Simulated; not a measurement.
**A GaN/AlN heterostructure: alignment and tunnelling**

Aim: the band alignment of GaN/AlN and what a thin layer of the second crystal passes. The lead is GaN wurtzite(0001) and the layer set into it AlN wurtzite(0001), on a common net of side 3.22 Å (+0.0 % and +2.9 % against typed lattice constants near PBE's). Layer spacings come from each crystal relaxed along the normal on that net, and the joins take bond lengths estimated from both crystals. The first steps treat the bulk crystals alone.

Method: PBE DFT, plane waves, PAW files, in the first sound run; inputs show where later runs differ.

**What experiment says.**

“Vacancy defect in bulk and at (10overline10) surface of GaN: A combined first-principles theoretical and experimental analysis” (2017, arxiv:1710.05670) quotes from earlier work for GaN, wurtzite (bulk w-GaN, literature): lattice constant a (a, Expt. column of Table I) 3.189 Å; lattice constant c (c, Expt. column of Table I) 5.186 Å.

### 1. Starting point

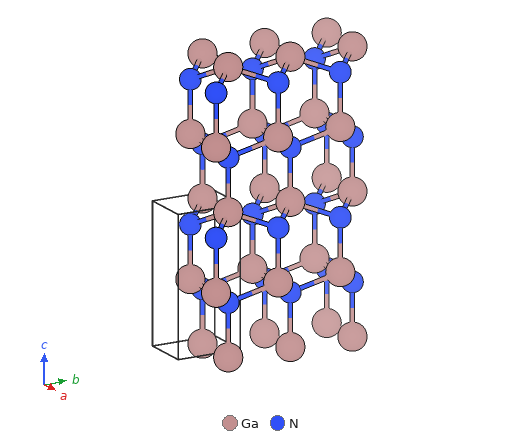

Start, viewed slightly off an axis; gallium pink, nitrogen blue. 2×3×2 cells are drawn. Some periodic images of atoms are drawn too.

### 2. Relaxing along the normal, strain 0, crystal GaN wurtzite(0001)

The crystal is held to the common net and relaxed along the normal.

Contents of input.yaml:

```yaml
crystal:
  lattice:
    - [3.22, 0.0, 0.0]
    - [-1.61, 2.7886018002, 0.0]
    - [0.0, 0.0, 5.24]
  atoms:
    - { symbol: Ga, position: [0.3333333333, 0.6666666667, 0.0] }
    - { symbol: "N", position: [0.3333333333, 0.6666666667, 0.377] }
    - { symbol: Ga, position: [0.6666666667, 0.3333333333, 0.5] }
    - { symbol: "N", position: [0.6666666667, 0.3333333333, 0.877] }
kpoints:
  mp_grid: { grid: [8, 8, 4] }
scf:
  occupations: { method: fixed }
  max_iter: 120
hamiltonian:
  xc: pbe
output: {}
relax:
  f_tol: 0.01
  max_steps: 40
  cell: { fix: [a, b, angles] }
```

Run with:

```sh
$ dft run input.yaml --threads 4 --pin off --max-ram 16384MiB --backend cpu --events-out ev --progress --plain --runs-dir out
```

Numbers of over 12 decimals in the logs are rounded to 6 here.

What it wrote:

```text
Engine: dft, aarch64-unknown-linux-gnu
Pseudopotentials: kind: paw
Pseudopotential: Ga, paw, valence charge 13, recommended cutoff 420 eV (normal), Ga.paw
Pseudopotential: N, paw, valence charge 5, recommended cutoff 420 eV (normal), N.paw
Functional definition: PBE
  parameter kappa = 0.804
  parameter beta = 0.066725
  exchange = pbe_x(kappa = kappa, mu = beta*pi^2/3)
  correlation = pbe_c(beta = beta)
Crystal: 4 atoms, lattice volume = 47.052 Å³
Basis set: ecut = 420 eV, 941 PW (Γ), exchange–correlation on 48×48×72 points (8 copies of the dense FFT grid, shifted against one another)
Bands: 22, of which v1, the nominal top of the filled ones, is band 18 counted from 1 (17 counted from 0)
Symmetry: 12 space group operations
Space group: P63mc (ITA 186), of the structure as read, at distance tolerance 3.6e-5 Å
k-points: 30 of 256 (time reversal used)
Non-local potential: Ga, projectors of the file, l = 0: 2, l = 1: 2, l = 2: 3, l = 3: 1
Non-local potential: N, projectors of the file, l = 0: 2, l = 1: 2, l = 2: 1
PAW form: soft (Blöchl's): semilocal exchange-correlation on the pseudo side does not see the compensation charge
PAW one-centre angular grid: Ga, 590 points (default); XC on 64 Gauss nodes
PAW one-centre angular grid: N, 110 points (default); XC on 64 Gauss nodes
Initial density: superposition of atomic densities (neutral atoms: chi_scale 0, normalization atom), corrected by the library's trained network
Initial wavefunctions: pseudopotential atomic-orbital guess
Functional: x = pbe(κ = 0.804, μ = 0.219515), c = pbe(β = 0.066725)
SCF iter   1: F=—  HF=-8335.836148 eV  |F-HF|=—  |Δ(HF+E_count)|=         —  Δρ=8.64e-4  dr2=2.34e-4  ethr=1.77e-3  ⟨swp⟩=4.1  Hψ=2306  notcnv=0  defer=19
preconditioner: auto → Resta (q_TF=auto, 2.609 Å⁻¹)  ε∞=4.9  [insulator: Δε(μ)=1.705 eV  Ē_g=16.376 eV  n_scr=22 (ndim 8)  ℏωp=32.5 eV  f_vac=0.011  ε∞_Penn≈4.9]
SCF iter   2: F=—  HF=-8335.836661 eV  |F-HF|=—  |Δ(HF+E_count)|=   5.12e-4  Δρ=3.93e-4  dr2=2.96e-5  ethr=6.50e-7  ⟨swp⟩=2.1  Hψ=1503  notcnv=0  defer=60
SCF iter   3: F=—  HF=-8335.836773 eV  |F-HF|=—  |Δ(HF+E_count)|=   1.12e-4  Δρ=1.90e-4  dr2=7.98e-6  ethr=8.22e-8  ⟨swp⟩=2.0  Hψ=1155  notcnv=0  defer=12
SCF iter   4: F=—  HF=-8335.836803 eV  |F-HF|=—  |Δ(HF+E_count)|=   3.00e-5  Δρ=6.06e-5  dr2=1.31e-6  ethr=2.22e-8  ⟨swp⟩=2.0  Hψ=1178  notcnv=0  defer=58
SCF iter   5: F=—  HF=-8335.836806 eV  |F-HF|=—  |Δ(HF+E_count)|=   3.18e-6  Δρ=2.07e-5  dr2=1.11e-7  ethr=3.64e-9  ⟨swp⟩=2.0  Hψ=1198  notcnv=0  defer=59
SCF iter   6: F=-8335.836806 eV  HF=-8335.836806 eV  |F-HF|=2.30e-9  |Δ(HF+E_count)|=   2.87e-7  Δρ=4.98e-6  dr2=9.75e-9  ethr=2.78e-10  ⟨swp⟩=4.0  Hψ=2327  notcnv=0
SCF 1 converged in 6 iterations: F = -8335.836806 eV  dr2 = 9.75e-9
  greatest PAW one-centre occupation: 0.995 electrons in one spin orbital (limit 2), on the Ga atom at site 2 (counted from 0), in its partial waves of l = 2
relax step   1: F+E_penalty+E_count = -8335.83680639 eV  Δ(F+E_penalty+E_count) = +0.000e0 eV  max|allowed force component| = 5.794e-3 eV/Å  Δτ_max = 0.0000 Å  P = -0.077 GPa  Ω = 47.052 Å³  fix = [a, b, alpha, beta, gamma]  reactions: a -0.157, b -0.157 GPa  (6 SCF iters, dr2 threshold 1.00e-7 eV, accepted)
Crystal: 4 atoms, lattice volume = 47.064 Å³
Initial density: handed on by an earlier stage of this run
Initial wavefunctions: those handed on with the density
iter 1 solved again at ethr=4.86e-9 eV; its pass at ethr=3.10e-3 eV (dr2=1.75e-6 eV) is discarded
SCF iter   1: F=—  HF=-8335.836771 eV  |F-HF|=—  |Δ(HF+E_count)|=         —  Δρ=7.34e-5  dr2=1.80e-6  ethr=4.86e-9  ⟨swp⟩=2.1  Hψ=2983  notcnv=0
automatic band count: iteration 1 solves 21 bands in place of 22: the levels show a gap, and the empty bands left out lie too high to hold charge; the band table lists the bands solved (type scf.n_extra_bands for more)
preconditioner: auto → Resta (q_TF=auto, 2.609 Å⁻¹)  ε∞=5.2  [insulator: Δε(μ)=1.709 eV  Ē_g=15.878 eV  n_scr=22 (ndim 8)  ℏωp=32.5 eV  f_vac=0.012  ε∞_Penn≈5.2]
SCF iter   2: F=—  HF=-8335.836775 eV  |F-HF|=—  |Δ(HF+E_count)|=   3.50e-6  Δρ=2.97e-5  dr2=2.07e-7  ethr=4.86e-9  ⟨swp⟩=2.0  Hψ=807  notcnv=0
SCF iter   3: F=—  HF=-8335.836775 eV  |F-HF|=—  |Δ(HF+E_count)|=   2.23e-8  Δρ=1.16e-5  dr2=4.57e-8  ethr=5.74e-10  ⟨swp⟩=1.5  Hψ=826  notcnv=0
SCF iter   4: F=-8335.836775 eV  HF=-8335.836775 eV  |F-HF|=2.89e-9  |Δ(HF+E_count)|=   2.86e-9  Δρ=2.73e-6  dr2=3.32e-9  ethr=4.60e-11  ⟨swp⟩=4.0  Hψ=2361  notcnv=0
SCF 2 converged in 4 iterations: F = -8335.836775 eV  dr2 = 3.32e-9
relax step   2: F+E_penalty+E_count = -8335.83677480 eV  Δ(F+E_penalty+E_count) = +3.160e-5 eV  max|allowed force component| = 3.551e-3 eV/Å  Δτ_max = 0.0002 Å  P = -0.124 GPa  Ω = 47.064 Å³  energy of the carried Pulay correction = -3.861e-5 eV  fix = [a, b, alpha, beta, gamma]  reactions: a -0.185, b -0.185 GPa  (4 SCF iters, dr2 threshold 1.65e-8 eV, accepted)
Initial wavefunctions: pseudopotential atomic-orbital guess (no wavefunctions were taken with the density)
iter 1 solved again at ethr=2.15e-8 eV; its pass at ethr=3.10e-3 eV (dr2=7.75e-6 eV) is discarded
SCF iter   1: F=—  HF=-8335.836778 eV  |F-HF|=—  |Δ(HF+E_count)|=         —  Δρ=3.21e-6  dr2=3.29e-9  ethr=2.15e-8  ⟨swp⟩=3.1  Hψ=4310  notcnv=0  defer=60
preconditioner: auto → Resta (q_TF=auto, 2.609 Å⁻¹)  ε∞=4.9  [insulator: Δε(μ)=1.709 eV  Ē_g=16.378 eV  n_scr=22 (ndim 8)  ℏωp=32.5 eV  f_vac=0.012  ε∞_Penn≈4.9]
SCF iter   2: F=—  HF=-8335.836784 eV  |F-HF|=—  |Δ(HF+E_count)|=   6.74e-6  Δρ=1.76e-6  dr2=1.16e-9  ethr=9.13e-12  ⟨swp⟩=2.2  Hψ=1210  notcnv=0  defer=7
SCF iter   3: F=—  HF=-8335.836784 eV  |F-HF|=—  |Δ(HF+E_count)|=   2.47e-9  Δρ=1.03e-6  dr2=4.93e-10  ethr=3.22e-12  ⟨swp⟩=2.0  Hψ=1123  notcnv=0  defer=7
SCF iter   4: F=-8335.836784 eV  HF=-8335.836784 eV  |F-HF|=5.82e-11  |Δ(HF+E_count)|=  9.59e-10  Δρ=2.69e-7  dr2=1.35e-11  ethr=1.00e-12  ⟨swp⟩=3.0  Hψ=2679  notcnv=0
SCF 3 converged in 4 iterations: F = -8335.836784 eV  dr2 = 1.35e-11
relax step   3: F+E_penalty+E_count = -8335.83678427 eV  Δ(F+E_penalty+E_count) = -9.474e-6 eV  max|allowed force component| = 3.572e-3 eV/Å  Δτ_max = 0.0000 Å  P = -0.123 GPa  Ω = 47.064 Å³  fix = [a, b, alpha, beta, gamma]  reactions: a -0.184, b -0.184 GPa  stress off target by 5.48e-4 GPa on what of the cell is left free  SCF on the basis re-selected at this cell (its energy is not comparable with the rows above)  (4 SCF iters)
basis re-selected at this cell: Δ(F+E_penalty+E_count) = -9.474e-6 eV, ΔP = +0.001 GPa vs the last step (what re-selecting the basis moved, of the pressure what is left beyond the Pulay correction that the steps carried, after the strain that the cell walked since its last selection, with what the two solves' SCF thresholds leave and, on support functions, any second-order correction that the steps lacked; it is no m [...]
SCF converged after 4 iterations
Free energy (F): -8335.836784 eV
Harris-Foulkes:  -8335.836784 eV  (|F-HF|=5.82e-11)
Internal energy: -8335.836784 eV  (E = F + TS)
E sigma→0 (E₀):  -8335.836784 eV
Fermi energy:    9.249595 eV
--- Per-component energies (eV) ---
  E_band       = -24.407460
  E_kinetic    = 492.134608
  E_local      = -3950.774927  (includes V_loc(G=0)·N_el)
  E_nonlocal   = 948.671159
  E_hartree    = 1814.076355
  E_xc         = -256.781453
  E_vxc        = -267.197016  (∫ρ·V_xc dr)
  E_paw        = -4240.966249  (= ΣΔE_a)
  E_vpaw       = -875.394189  (= ΣTr[D̂ρ^β])
  E_aug_tail   = 0.000158  (compensation charges beyond the density's cutoff)
  E_ewald      = -3142.196435
  E_smearing   = -0.000000  (= −TS)
  E_closure    = 0.000000  (closes the sum)
  Σ components = -8335.836784   (vs F -8335.836784, Δ=0.00e0)
--- Forces (eV/Å), atoms counted from 1 ---
  atom   1  Ga     0.00000000    -0.00000000     0.00357302
  atom   2  N     -0.00000000    -0.00000000    -0.00357026
  atom   3  Ga    -0.00000000     0.00000000     0.00357302
  atom   4  N      0.00000000     0.00000000    -0.00357026
  max |Σ_I F_I| component: 5.52e-6 eV/Å
--- Stress (GPa, compression-positive) ---
       -0.183889      -0.000000       0.000000
       -0.000000      -0.183889       0.000000
        0.000000      -0.000000      -0.000548
  P = ⅓ Tr σ = -0.1228 GPa (-1.228 kbar)
--- Relaxed structure (2 steps of the walk, 2 accepted, 1 SCFs on fresh bases) ---
  F+E_penalty+E_count = -8335.83678427 eV   max|allowed force component| = 3.572e-3 eV/Å   (the final SCF, on the basis selected at the relaxed cell)
  cell:  # Å, volume = 47.0640 Å³
    - [3.220000, 0, 0]
    - [-1.610000, 2.788602, 0]
    - [0, 0, 5.241386]
  atoms:
    - { symbol: Ga, position: [0.333333, 0.666667, 3.997305221662624e-5] }
    - { symbol: N, position: [0.333333, 0.666667, 0.376960] }
    - { symbol: Ga, position: [0.666667, 0.333333, 0.500040] }
    - { symbol: N, position: [0.666667, 0.333333, 0.876960] }
```

It took 2 s on 4 threads of Arm Neoverse V1, shared host; peak memory 0.36 GiB; 7 s of CPU time.

Little changed from the start: no atom moved by 0.005 Å and no cell edge by 0.1 %.

Numbers from this step:

| Item | Value |
| --- | --- |
| free energy | -8335.8368 eV |
| Fermi energy | 9.250 eV |
| pressure | -0.1228 GPa |

### 3. Band edges, strain 0, crystal GaN wurtzite(0001)

The band edges of this cell are searched, off the mesh as well.

Contents of input.yaml:

```yaml
crystal:
  lattice:
    - [3.22, 0.0, 0.0]
    - [-1.61, 2.7886018002, 0.0]
    - [0.0, 0.0, 5.2413860988]
  atoms:
    - { symbol: Ga, position: [0.3333333333, 0.6666666667, 3.99731e-05] }
    - { symbol: "N", position: [0.3333333333, 0.6666666667, 0.3769600269] }
    - { symbol: Ga, position: [0.6666666667, 0.3333333333, 0.5000399731] }
    - { symbol: "N", position: [0.6666666667, 0.3333333333, 0.8769600269] }
kpoints:
  mp_grid: { grid: [12, 12, 6] }
  band_path: { path: [VBM, CBM], npoints: 24 }
scf:
  occupations: { method: fixed }
  max_iter: 120
hamiltonian:
  xc: pbe
output:
  eigenvalues: true
checkpoint:
  write: GaN.run
  compress: false
  write_wavefunctions: false
```

What it wrote:

```text
[...]
Crystal: 4 atoms, lattice volume = 47.064 Å³
Basis set: ecut = 420 eV, 941 PW (Γ)
Bands: 22, of which v1, the nominal top of the filled ones, is band 18 counted from 1 (17 counted from 0)
Symmetry: 12 space group operations
[...]
k-points: 76 of 864 (time reversal used)
[...]
SCF iter   1: F=—  HF=-8335.836817 eV  |F-HF|=—  |Δ(HF+E_count)|=         —  Δρ=8.81e-4  dr2=2.52e-4  ethr=1.77e-3  ⟨swp⟩=4.2  Hψ=5851  notcnv=0  defer=60
[...]
SCF iter   6: F=-8335.837518 eV  HF=-8335.837518 eV  |F-HF|=3.36e-9  |Δ(HF+E_count)|=   2.90e-7  Δρ=4.45e-6  dr2=7.91e-9  ethr=2.78e-10  ⟨swp⟩=4.3  Hψ=5414  notcnv=0
SCF 1 converged in 6 iterations: F = -8335.837518 eV  dr2 = 7.91e-9
[...]
NSCF: frozen V_eff on 28 k-points
[...]
SCF converged after 6 iterations
Free energy (F): -8335.837518 eV
[...]
Internal energy: -8335.837518 eV  (E = F + TS)
E sigma→0 (E₀):  -8335.837518 eV
Fermi energy:    9.249139 eV
[...]
--- Band table (eV; the first three rows and the last of 76) ---
  k-point 0: bands = [... 14 lower, 8.2523, 9.2188, 9.2491, 9.2491, 10.9583, 13.3046, 18.2743, 18.9761]
  k-point 1: bands = [... 14 lower, 8.3160, 8.3916, 9.1796, 9.1796, 11.6648, 13.3595, 18.0834, 19.0102]
  k-point 2: bands = [... 14 lower, 8.4921, 8.4921, 8.9910, 8.9910, 12.6582, 13.4484, 17.6896, 18.1220]
  k-point 75: bands = [... 14 lower, 5.2170, 5.2170, 7.8375, 7.8375, 15.4804, 15.4804, 16.5028, 16.5028]
```

Wall time 3.2 s (4 threads); peak memory 0.39 GiB.

This step gave:

```
free energy         : -8335.8375 eV
Fermi energy        : 9.249 eV
gap on the k-mesh   : 1.709 eV
gap on path         : 1.709 eV, by band count; negative where bands overlap
edge places on path : 0, 0 1/A along the path
```

Levels at VBM (eV): -6.85, -1.00, -1.00, -0.03, 0.00, 0.00, 1.71, 4.06.

The searched edges give 1.71 eV, as on the mesh.

(Part 1 of 5 ends here.)

[Logs are printed without paths, hosts, clocks, repeated set-up lines and the standing remarks that a program may print on its own settings, such as how far it seeks lower states.]

[Hosts, paths, dates, database ids (printed as entryN), source tags and the programs' standing remarks are cut or masked in the printed files.]
